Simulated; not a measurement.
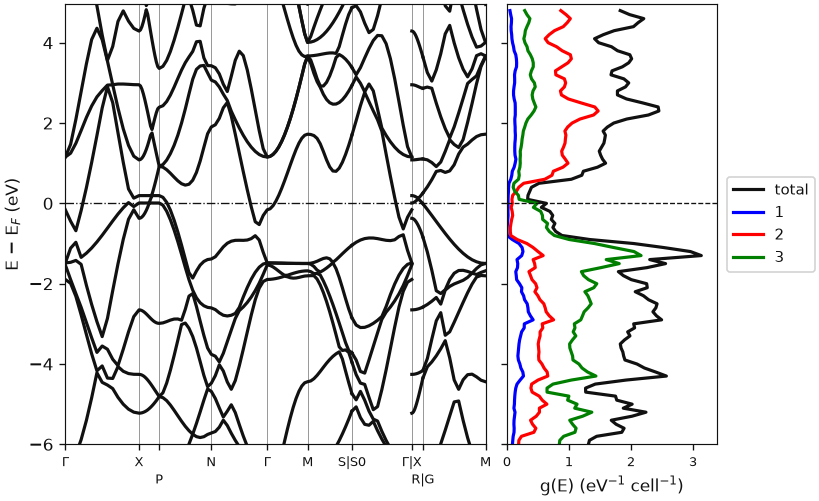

Band structure and density of states. Energies are counted from the Fermi level. The partial curves are projected on Löwdin-orthogonalised atomic shells.

The material is BeGe2N2, space group I4/mmm (No. 139), 5 atoms in the cell.

Method: DFT PBE, scalar-relativistic, plane waves, PAW, no spin polarisation, 14×14×14 k mesh, 420 eV cutoff, Gaussian smearing of 0.1 eV.

Question: Assign each number in the legend. The candidates: Ge 4p, Ge 4s, N 2p.

Answer: 1 is Ge 4s; 2 is Ge 4p; 3 is N 2p.

Question: Does this material conduct, going by its bands?

Answer: A metal: bands cross the Fermi level along this path.

The structure is an invented one, so it need not be a known or stable phase.

Cost: the PBE single point behind this (5 atoms in its input) took 3 min on one thread of Arm Neoverse N1, with a peak memory of 0.76 GiB. The host was shared with other jobs. The program was a development build.
